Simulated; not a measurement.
# Structure of Ba₂Sb₂O₇

Ba₂Sb₂O₇ in the orthorhombic space group Imma; a = 7.688 Å, b = 10.604 Å and c = 7.963 Å. Cell and atoms were relaxed with PBEsol.

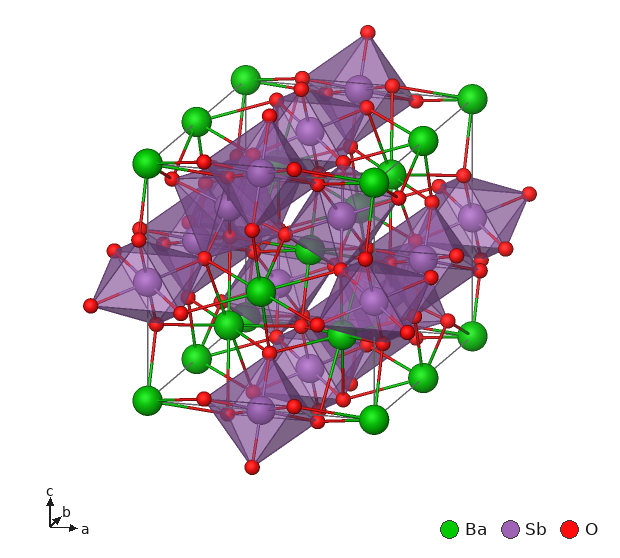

The Sb atoms sit inside the shaded polyhedra. Thin lines mark the conventional cell. Atoms beyond the cell are drawn where they complete the neighbours of those inside.

Around each Ba lie eight O, 2.50–2.95 Å away. Each Sb has six O neighbours, 1.91–2.07 Å away, at the corners of an octahedron. The SbO₆ octahedra share corners with one another. Taken together, the bonds run through the whole crystal in three dimensions.

With 4 formula units in a cell of 649.2 Å³ the density is 6.45 g/cm³. Whether Ba₂Sb₂O₇ takes this structure at room conditions isn't tested here.

Measured cost: 2 min on 4 threads of AMD EPYC 7R43 (Zen 3), shared host (cell relaxation, PBEsol, Ba2Sb2O7, 22 atoms, k-mesh 5×5×5, cutoff 420 eV).
